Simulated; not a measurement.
Single-point calculation of CoGe$_{15}$Se$_{32}$ (charge −2) (part 1 of 2)

- system: CoGe$_{15}$Se$_{32}$ (defect cell, 48 atoms in the cell, total charge −2)
- method: DFT, PBE, plane waves, PAW, spin-polarised

The structure derives from a Materials Project entry.

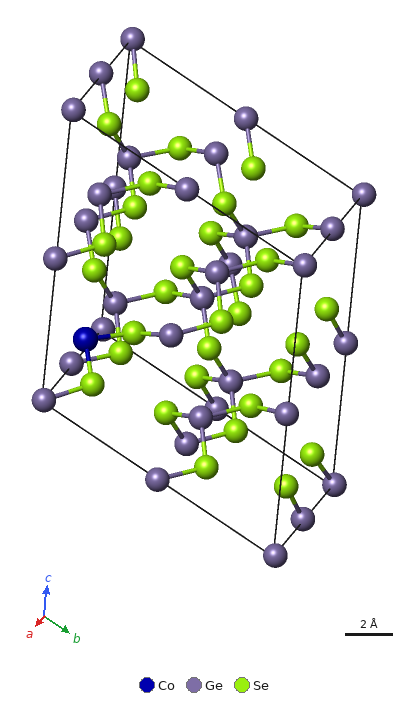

*The structure as given in the input (ball-and-stick view of the cell of the calculation, seen slightly off an axis).*

Near neighbours in the crystal (not all of them lie inside the picture): Co has 4 Se at 2.30 Å; Ge has 4 Se at 2.38 to 2.42 Å; Se has 1 Co at 2.30 Å and 1 Ge at 2.38 Å; Se has 2 Ge at 2.39 to 2.42 Å.

**Results in brief**

| quantity | value |
| --- | --- |
| outcome | converged |
| electrons treated | 741 |
| free energy | −244561.0813 eV |
| Fermi energy | 6.260 eV |
| gap on the k-point mesh | 0.51 eV |
| net moment of the cell | 3.00 μB |
| integrated absolute moment | 3.06 μB |
| largest force (length of the vector) | 0.590 eV/Å |
| hardware | 4 threads of AMD EPYC (Zen 5), 32 GiB of memory available, shared host |
| wall time | 89 s (CPU time 5.8 min) |
| peak memory | 7.6 GiB |

**Remarks**

Settings chosen away from the usual ones: total_charge set to -2 (from -1); scf.mixing.preconditioner set to kerker; scf.n_extra_bands set to 32. Semilocal DFT without U tends to delocalise the d electrons of such compounds and to underestimate the gap.

**Input file**
```yaml
crystal:
  lattice:
    - [12.084847946, 0.0, 0.0]
    - [0.0, -12.084847946, 0.0]
    - [-6.042423973, 6.042423973, -9.7028459237]
  atoms:
    - { symbol: Co, position: [0.875, 0.125, 0.25], spin: 3.0 }
    - { symbol: Ge, position: [0.8785180895, 0.1231844564, 0.7486348082] }
    - { symbol: Ge, position: [0.376572794, 0.126572794, 0.253145588] }
    - { symbol: Ge, position: [0.3745496482, 0.1214819105, 0.7513651918] }
    - { symbol: Ge, position: [0.873427206, 0.623427206, 0.246854412] }
    - { symbol: Ge, position: [0.8768155436, 0.6298832813, 0.7513651918] }
    - { symbol: Ge, position: [0.375, 0.625, 0.25] }
    - { symbol: Ge, position: [0.3701167187, 0.6254503518, 0.7486348082] }
    - { symbol: Ge, position: [-0.0092337194, 0.493891164, 0.4897382825] }
    - { symbol: Ge, position: [-0.0010786676, 0.4998497193, -0.0020388595] }
    - { symbol: Ge, position: [0.5001502807, 0.5009601919, 0.5020388595] }
    - { symbol: Ge, position: [0.4990398081, 0.4981114212, -0.0020388595] }
    - { symbol: Ge, position: [-0.0010279981, 0.9958471185, 0.4897382825] }
    - { symbol: Ge, position: [0.0041528815, 1.0092337194, 1.0102617175] }
    - { symbol: Ge, position: [0.5018885788, 1.0010786676, 0.5020388595] }
    - { symbol: Ge, position: [0.506108836, 1.0010279981, 0.0102617175] }
    - { symbol: Se, position: [0.9515314636, 0.1872580346, 0.1467516018] }
    - { symbol: Se, position: [0.9350346932, 0.1745801238, 0.6182283745] }
    - { symbol: Se, position: [0.4351794189, 0.1805342537, 0.1258488842] }
    - { symbol: Se, position: [0.436565547, 0.1783019311, 0.626676722] }
    - { symbol: Se, position: [0.9340140942, 0.678869332, 0.1206242603] }
    - { symbol: Se, position: [0.9397114335, 0.6809962657, 0.6249261229] }
    - { symbol: Se, position: [0.4384278734, 0.6789493617, 0.1250938733] }
    - { symbol: Se, position: [0.4383790546, 0.6815101065, 0.627100949] }
    - { symbol: Se, position: [0.8216980689, 0.3098888249, 0.873323278] }
    - { symbol: Se, position: [0.8127419654, 0.3047798617, 0.3532483982] }
    - { symbol: Se, position: [0.3184898935, 0.3112781056, 0.872899051] }
    - { symbol: Se, position: [0.321130668, 0.3133898339, 0.3793757397] }
    - { symbol: Se, position: [0.8254198762, 0.8168063188, 0.8817716255] }
    - { symbol: Se, position: [0.8194657463, 0.8093305347, 0.3741511158] }
    - { symbol: Se, position: [0.3190037343, 0.8147853106, 0.8750738771] }
    - { symbol: Se, position: [0.3210506383, 0.8133340001, 0.3749061267] }
    - { symbol: Se, position: [0.0405064328, 0.0484685364, 0.3532483982] }
    - { symbol: Se, position: [0.0560701428, 0.0602885665, 0.8750738771] }
    - { symbol: Se, position: [0.5582450718, 0.0659859058, 0.3793757397] }
    - { symbol: Se, position: [0.5563517493, 0.0649653068, 0.8817716255] }
    - { symbol: Se, position: [0.0546853695, 0.5648205811, 0.3741511158] }
    - { symbol: Se, position: [0.0544091575, 0.5616209454, 0.872899051] }
    - { symbol: Se, position: [0.5538554883, 0.5615721266, 0.3749061267] }
    - { symbol: Se, position: [0.5516252091, 0.563434453, 0.873323278] }
    - { symbol: Se, position: [0.1831936812, 0.4436482507, 0.6182283745] }
    - { symbol: Se, position: [0.1866659999, 0.4461445117, 0.1250938733] }
    - { symbol: Se, position: [0.6901111751, 0.4483747909, 0.626676722] }
    - { symbol: Se, position: [0.6866101661, 0.4417549282, 0.1206242603] }
    - { symbol: Se, position: [0.1852146894, 0.9439298572, 0.6249261229] }
    - { symbol: Se, position: [0.1906694653, 0.9453146305, 0.1258488842] }
    - { symbol: Se, position: [0.6887218944, 0.9455908425, 0.627100949] }
    - { symbol: Se, position: [0.6952201383, 0.9594935672, 0.1467516018] }
  host:
    lattice:
      - [-3.0212119865, 3.0212119865, 4.8514229619]
      - [3.0212119865, -3.0212119865, 4.8514229619]
      - [3.0212119865, 3.0212119865, -4.8514229619]
    atoms:
      - { symbol: Ge, position: [0.75, 0.25, 0.5] }
      - { symbol: Ge, position: [0.0, 0.0, 0.0] }
      - { symbol: Se, position: [0.6400250777, 0.625, 0.5150250777] }
      - { symbol: Se, position: [0.375, 0.8900250777, 0.0150250777] }
      - { symbol: Se, position: [0.875, 0.3599749223, 0.9849749223] }
      - { symbol: Se, position: [0.1099749223, 0.125, 0.4849749223] }
total_charge: -2
basis:
  ecutwfc: 420
  xc_grid: 2
kpoints:
  mp_grid: { grid: [2, 2, 2], shift: [0.0, 0.0, 0.0] }
hamiltonian:
  xc: pbe
scf:
  occupations: { method: gaussian, width: 0.01 }
  mixing: { preconditioner: kerker }
  n_extra_bands: 32
output:
  forces: true
  eigenvalues: true
magnetization:
  spin_polarized: true
```

Run as:
```bash
dft run input.yaml --threads 4 --pin off --max-ram 10240MiB --backend cpu --events-out ev --progress --plain --runs-dir out
```

**Log**
```
Warning: the band count 403 (scf.n_extra_bands) hosts the net moment |M| = 3.0000 μB (N_el = 741) but caps the reachable moment at 2·n_bands − N_el = 65.0000 μB, below the 447 bands that the automatic rule leaves for it — a moment growing past the seed, or the majority channel's smearing tail, pins there with fewer empty majority states than that count leaves; raise or omit scf.n_extra_bands unless the cap is intended
scf.n_extra_bands = 32 over 371 filled bands (N_el = 741.0): the run solves 403 bands
Engine: dft, x86_64-unknown-linux-gnu
Pseudopotentials: kind: paw
Pseudopotential: Co, paw, valence charge 17, recommended cutoff 420 eV (normal), Co.paw
Pseudopotential: Ge, paw, valence charge 14, recommended cutoff 420 eV (normal), Ge.paw
Pseudopotential: Se, paw, valence charge 16, recommended cutoff 420 eV (normal), Se.paw
Functional definition: PBE
  parameter kappa = 0.804
  parameter beta = 0.06672455060314922
  exchange = pbe_x(kappa = kappa, mu = beta*pi^2/3)
  correlation = pbe_c(beta = beta)
Crystal: 48 atoms, lattice volume = 1417.038 Å³
Basis set: ecut = 420 eV, 27673 PW (Γ), exchange–correlation on 162×162×180 points (8 copies of the dense FFT grid, shifted against one another)
Bands: 403, of which v1, the nominal top of the filled ones, is band 371 counted from 1 (370 counted from 0)
Symmetry: 4 space group operations
Space group: I-4 (ITA 82), of the structure as read, at distance tolerance 1.1e-4 Å
Magnetic group: BNS 82.39 (UNI 699), of the structure as read, at distance tolerance 1.1e-4 Å
k-points: 4 of 8
Non-local potential: Co, projectors of the file, l = 0: 3, l = 1: 2, l = 2: 3, l = 3: 1
Non-local potential: Ge, projectors of the file, l = 0: 2, l = 1: 2, l = 2: 3, l = 3: 1
Non-local potential: Se, projectors of the file, l = 0: 2, l = 1: 2, l = 2: 3, l = 3: 1
PAW form: soft (Blöchl's): semilocal exchange-correlation on the pseudo side does not see the compensation charge
PAW one-centre angular grid: Co, 590 points (default); XC on 64 Gauss nodes
PAW one-centre angular grid: Ge, 590 points (default); XC on 64 Gauss nodes
PAW one-centre angular grid: Se, 590 points (default); XC on 64 Gauss nodes
Initial density: superposition of atomic densities (chi_scale 0.1, normalization cell, long waves kept (reshape's long-wave potential 0.23 eV rms))
Starting moments: Σ|m| = 3 μB on 1 of 48 sites
Initial wavefunctions: pseudopotential atomic-orbital guess
Functional: x = pbe(κ = 0.804, μ = 0.2195149727645171), c = pbe(β = 0.06672455060314922)
spin=Collinear: Kerker preconditioning applied to the charge; magnetization (m = ρ↑ − ρ↓) channel mixes plain (no charge-response kernel on spin).
SCF iter   1: F=—  HF=-244565.298867 eV  |F-HF|=—  |Δ(HF+E_count)|=         —  Δρ=4.00e-2 (↑1.67e-2 ↓4.00e-2)  dr2=6.24e1  dr2_m=3.28e0  M=2.750 μB ∫|m|=2.811 μB  β_m=0.30  ethr=3.10e-3  ⟨swp⟩=5.9  Hψ=12051  notcnv=0  defer=1
Mixer restart at iter 1: flushing history
SCF iter   2: F=—  HF=-244565.438812 eV  |F-HF|=—  |Δ(HF+E_count)|=   1.40e-1  Δρ=1.62e-2 (↑1.34e-2 ↓1.62e-2)  dr2=2.39e1  dr2_m=6.96e-1  M=3.000 μB ∫|m|=3.058 μB  β_m=0.40  ethr=3.10e-3  ⟨swp⟩=3.2  Hψ=7028  notcnv=0  defer=179
SCF iter   3: F=—  HF=-244563.165529 eV  |F-HF|=—  |Δ(HF+E_count)|=    2.27e0  Δρ=1.13e-2 (↑7.22e-3 ↓1.13e-2)  dr2=1.37e1  dr2_m=2.75e-1  M=3.000 μB ∫|m|=3.074 μB  β_m=0.47  ethr=3.10e-3  ⟨swp⟩=2.0  Hψ=4387  notcnv=0  defer=182
SCF iter   4: F=—  HF=-244561.013305 eV  |F-HF|=—  |Δ(HF+E_count)|=    2.15e0  Δρ=5.07e-3 (↑4.56e-3 ↓5.07e-3)  dr2=2.97e0  dr2_m=7.16e-3  M=3.000 μB ∫|m|=3.101 μB  β_m=0.72  ethr=1.84e-3  ⟨swp⟩=2.5  Hψ=4188  notcnv=0  defer=179
SCF iter   5: F=—  HF=-244561.193560 eV  |F-HF|=—  |Δ(HF+E_count)|=   1.80e-1  Δρ=5.25e-3 (↑1.80e-3 ↓5.25e-3)  dr2=1.11e0  dr2_m=1.14e-1  M=3.000 μB ∫|m|=3.097 μB  β_m=0.75  ethr=4.01e-4  ⟨swp⟩=2.6  Hψ=7042  notcnv=0  defer=176
SCF iter   6: F=—  HF=-244561.114015 eV  |F-HF|=—  |Δ(HF+E_count)|=   7.95e-2  Δρ=3.10e-3 (↑3.10e-3 ↓1.56e-3)  dr2=3.80e-1  dr2_m=5.25e-2  M=3.000 μB ∫|m|=3.088 μB  β_m=0.87  ethr=1.50e-4  ⟨swp⟩=3.0  Hψ=6303  notcnv=0  defer=177
SCF iter   7: F=—  HF=-244561.122287 eV  |F-HF|=—  |Δ(HF+E_count)|=   8.27e-3  Δρ=2.45e-3 (↑6.38e-4 ↓2.45e-3)  dr2=2.33e-1  dr2_m=2.24e-2  M=3.000 μB ∫|m|=3.086 μB  β_m=0.77  ethr=5.13e-5  ⟨swp⟩=2.6  Hψ=7035  notcnv=0  defer=184
SCF iter   8: F=—  HF=-244561.085296 eV  |F-HF|=—  |Δ(HF+E_count)|=         —  Δρ=1.46e-3 (↑3.65e-4 ↓1.46e-3)  dr2=8.58e-2  dr2_m=6.34e-3  M=3.000 μB ∫|m|=3.086 μB  β_m=0.77  ethr=3.14e-5  ⟨swp⟩=2.1  Hψ=4954  notcnv=0  defer=184
SCF iter   9: F=—  HF=-244561.081783 eV  |F-HF|=—  |Δ(HF+E_count)|=   3.51e-3  Δρ=8.94e-4 (↑2.71e-4 ↓8.94e-4)  dr2=3.87e-2  dr2_m=2.82e-3  M=3.000 μB ∫|m|=3.087 μB  β_m=0.55  ethr=1.16e-5  ⟨swp⟩=2.1  Hψ=3541  notcnv=0  defer=184
SCF iter  10: F=—  HF=-244561.080804 eV  |F-HF|=—  |Δ(HF+E_count)|=   9.79e-4  Δρ=4.18e-4 (↑4.18e-4 ↓3.30e-4)  dr2=7.73e-3  dr2_m=1.41e-3  M=3.000 μB ∫|m|=3.087 μB  β_m=0.71  ethr=5.23e-6  ⟨swp⟩=2.6  Hψ=6283  notcnv=0  defer=184
SCF iter  11: F=—  HF=-244561.081013 eV  |F-HF|=—  |Δ(HF+E_count)|=   2.09e-4  Δρ=1.09e-4 (↑9.47e-5 ↓1.09e-4)  dr2=1.46e-3  dr2_m=4.83e-5  M=3.000 μB ∫|m|=3.088 μB  β_m=0.86  ethr=1.04e-6  ⟨swp⟩=2.8  Hψ=6493  notcnv=0  defer=170
SCF iter  12: F=—  HF=-244561.081145 eV  |F-HF|=—  |Δ(HF+E_count)|=   1.32e-4  Δρ=1.28e-4 (↑7.28e-5 ↓1.28e-4)  dr2=8.32e-4  dr2_m=1.45e-5  M=3.000 μB ∫|m|=3.088 μB  β_m=0.93  ethr=1.97e-7  ⟨swp⟩=2.0  Hψ=6219  notcnv=0  defer=170
SCF iter  13: F=—  HF=-244561.081268 eV  |F-HF|=—  |Δ(HF+E_count)|=   1.23e-4  Δρ=5.40e-5 (↑3.76e-5 ↓5.40e-5)  dr2=1.97e-4  dr2_m=1.30e-6  M=3.000 μB ∫|m|=3.088 μB  β_m=0.92  ethr=1.12e-7  ⟨swp⟩=2.2  Hψ=6328  notcnv=0  defer=169
SCF iter  14: F=—  HF=-244561.081276 eV  |F-HF|=—  |Δ(HF+E_count)|=   8.60e-6  Δρ=2.94e-5 (↑2.94e-5 ↓1.75e-5)  dr2=6.11e-5  dr2_m=8.40e-7  M=3.000 μB ∫|m|=3.088 μB  β_m=0.82  ethr=2.66e-8  ⟨swp⟩=2.0  Hψ=5894  notcnv=0  defer=169
SCF iter  15: F=—  HF=-244561.081272 eV  |F-HF|=—  |Δ(HF+E_count)|=   4.05e-6  Δρ=1.19e-5 (↑9.56e-6 ↓1.19e-5)  dr2=1.59e-5  dr2_m=8.49e-7  M=3.000 μB ∫|m|=3.088 μB  β_m=0.91  ethr=8.25e-9  ⟨swp⟩=2.0  Hψ=5854  notcnv=0  defer=169
SCF iter  16: F=—  HF=-244561.081274 eV  |F-HF|=—  |Δ(HF+E_count)|=   1.44e-6  Δρ=1.38e-5 (↑4.30e-6 ↓1.38e-5)  dr2=5.50e-6  dr2_m=5.13e-7  M=3.000 μB ∫|m|=3.088 μB  β_m=0.85  ethr=2.15e-9  ⟨swp⟩=2.0  Hψ=6016  notcnv=0  defer=169
SCF iter  17: F=—  HF=-244561.081275 eV  |F-HF|=—  |Δ(HF+E_count)|=   1.55e-6  Δρ=9.50e-6 (↑3.04e-6 ↓9.50e-6)  dr2=2.69e-6  dr2_m=1.80e-7  M=3.000 μB ∫|m|=3.088 μB  β_m=0.85  ethr=7.42e-10  ⟨swp⟩=2.0  Hψ=5888  notcnv=0  defer=169
SCF iter  18: F=—  HF=-244561.081276 eV  |F-HF|=—  |Δ(HF+E_count)|=   3.84e-7  Δρ=2.99e-6 (↑1.85e-6 ↓2.99e-6)  dr2=1.00e-6  dr2_m=3.64e-8  M=3.000 μB ∫|m|=3.088 μB  β_m=0.93  ethr=3.63e-10  ⟨swp⟩=2.0  Hψ=6188  notcnv=0  defer=169
SCF iter  19: F=—  HF=-244561.081276 eV  |F-HF|=—  |Δ(HF+E_count)|=   1.18e-7  Δρ=3.02e-6 (↑2.91e-6 ↓3.02e-6)  dr2=7.32e-7  dr2_m=3.86e-10  M=3.000 μB ∫|m|=3.088 μB  β_m=0.82  ethr=1.36e-10  ⟨swp⟩=2.0  Hψ=6188  notcnv=0  defer=169
SCF iter  20: F=—  HF=-244561.081276 eV  |F-HF|=—  |Δ(HF+E_count)|=   2.41e-8  Δρ=3.68e-6 (↑3.68e-6 ↓3.68e-6)  dr2=6.76e-7  dr2_m=8.80e-10  M=3.000 μB ∫|m|=3.088 μB  β_m=0.63  ethr=9.88e-11  ⟨swp⟩=2.1  Hψ=6189  notcnv=0  defer=169
SCF iter  21: F=—  HF=-244561.081276 eV  |F-HF|=—  |Δ(HF+E_count)|=   5.80e-8  Δρ=1.78e-6 (↑1.35e-6 ↓1.78e-6)  dr2=1.55e-7  dr2_m=9.07e-10  M=3.000 μB ∫|m|=3.088 μB  β_m=0.81  ethr=9.13e-11  ⟨swp⟩=2.0  Hψ=6188  notcnv=0  defer=169
SCF iter  22: F=—  HF=-244561.081276 eV  |F-HF|=—  |Δ(HF+E_count)|=   5.70e-9  Δρ=1.03e-6 (↑6.94e-7 ↓1.03e-6)  dr2=4.67e-8  dr2_m=4.68e-10  M=3.000 μB ∫|m|=3.088 μB  β_m=0.68  ethr=2.09e-11  ⟨swp⟩=2.0  Hψ=4436  notcnv=0  defer=169
SCF iter  23: F=-244561.081276 eV  HF=-244561.081276 eV  |F-HF|=1.63e-9  |Δ(HF+E_count)|=   1.86e-9  Δρ=1.62e-7 (↑1.31e-7 ↓1.62e-7)  dr2=4.03e-9  dr2_m=2.85e-11  M=3.000 μB ∫|m|=3.088 μB  ethr=6.30e-12  ⟨swp⟩=7.0  Hψ=14666  notcnv=0
SCF 1 converged in 23 iterations: F = -244561.081276 eV  dr2 = 4.03e-9
  greatest PAW one-centre occupation: 1.002 electrons in one spin orbital (limit 2), on the Co atom at site 0 (counted from 0), in its partial waves of l = 1
```

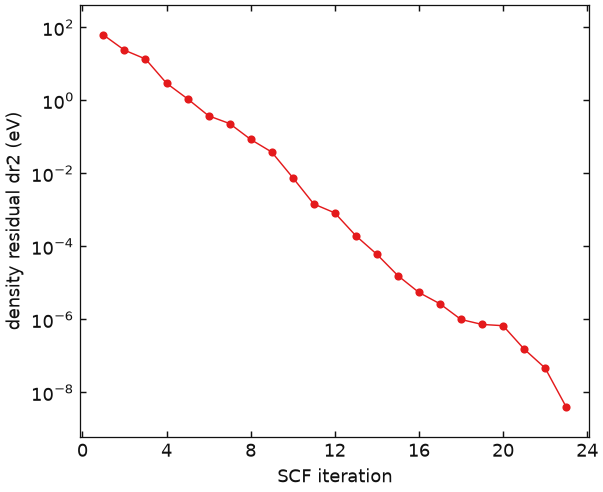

*Convergence of the self-consistent field: density residual dr2 against the SCF iteration.*

The residual falls at every step.

```
SCF converged after 23 iterations
Magnetization: 3.0000 μB (372.0000 up, 369.0000 down)
Absolute magnetization: 3.0643 μB (∫|ρ↑−ρ↓|, with the PAW one-centre terms)
Spin contamination: 0.0422 ħ² per cell (⟨S²⟩ above its minimum at these occupations)
Per-site moments (μB) at R_I (Å): [(1.9384675381614822, 0.9493123864210083), (0.0006743440749005301, 0.988020770919116), (-7.992648407238227e-5, 0.9872861161172951), (0.0006743440749002138, 0.9880207709191162), (-7.992648407189054e-5, 0.9872861161172946), (0.0006743440749001561, 0.988020770919116), (0.0006395109937900231, 0.9901580003691168), (0.0006743440749001479, 0.988020770919116), (0.004880218893193783, 0.9802779123377242), (0.0012910136057743815, 0.9902722500048127), (0.001291013605774336, 0.9902722500048117), (0.0012910136057742614, 0.9902722500048113), (0.004880218893194184, 0.9802779123377241), (0.004880218893194078, 0.9802779123377242), (0.0012910136057745355, 0.9902722500048111), (0.004880218893193815, 0.9802779123377244), (0.0725166474517763, 0.9493123864210087), (0.0023221305017062047, 0.9891629377245317), (0.0033459728993477625, 0.9872861161172951), (0.0035161408265192502, 0.9908703431678308), (0.0008691356708891708, 0.9905746519577323), (0.01093929350335465, 0.988020770919116), (0.0012056002456064295, 0.9901580003691168), (0.0011943504224652057, 0.9902722500048117), (0.00351614082651953, 0.99087034316783), (0.07251664745177641, 0.9493123864210095), (0.0011943504224651562, 0.9902722500048113), (0.0008691356708891901, 0.9905746519577324), (0.0023221305017060967, 0.9891629377245313), (0.003345972899347622, 0.9872861161172946), (0.010939293503354344, 0.988020770919116), (0.0012056002456060858, 0.990158000369117), (0.07251664745177643, 0.9493123864210083), (0.010939293503354769, 0.988020770919116), (0.0008691356708893558, 0.9905746519577334), (0.0023221305017064797, 0.9891629377245313), (0.003345972899348083, 0.9872861161172951), (0.0011943504224652935, 0.9902722500048127), (0.0012056002456065646, 0.990158000369117), (0.003516140826519759, 0.9908703431678305), (0.0023221305017058903, 0.9891629377245308), (0.001205600245606018, 0.990158000369117), (0.003516140826519327, 0.9908703431678301), (0.000869135670888872, 0.9905746519577332), (0.01093929350335493, 0.9880207709191162), (0.003345972899348091, 0.9872861161172951), (0.0011943504224652649, 0.9902722500048111), (0.07251664745177684, 0.9493123864210089)]
Free energy (F): -244561.081276 eV
Harris-Foulkes:  -244561.081276 eV  (|F-HF|=1.63e-9)
Internal energy: -244561.081276 eV  (E = F + TS)
E sigma→0 (E₀):  -244561.081276 eV
Fermi energy:    6.260463 eV
--- Per-component energies (eV) ---
  E_band       = -16926.319929
  E_kinetic    = 5892.287775
  E_local      = -136291.089934  (includes V_loc(G=0)·N_el)
  E_nonlocal   = -12308.394243
  E_hartree    = 64140.129806
  E_xc         = -4618.907642
  E_vxc        = -4302.523426  (∫ρ·V_xc dr)
  E_paw        = -92988.313257  (= ΣΔE_a)
  E_vpaw       = 1803.151315  (= ΣTr[D̂ρ^β])
  E_aug_tail   = -0.013842  (compensation charges beyond the density's cutoff)
  E_ewald      = -68386.779939
  E_smearing   = -0.000000  (= −TS)
  E_closure    = 0.000000  (closes the sum)
  E_deformation_potential = -22.217583  (in the stress; not in F)
  Σ components = -244561.081276   (vs F -244561.081276, Δ=0.00e0)
```
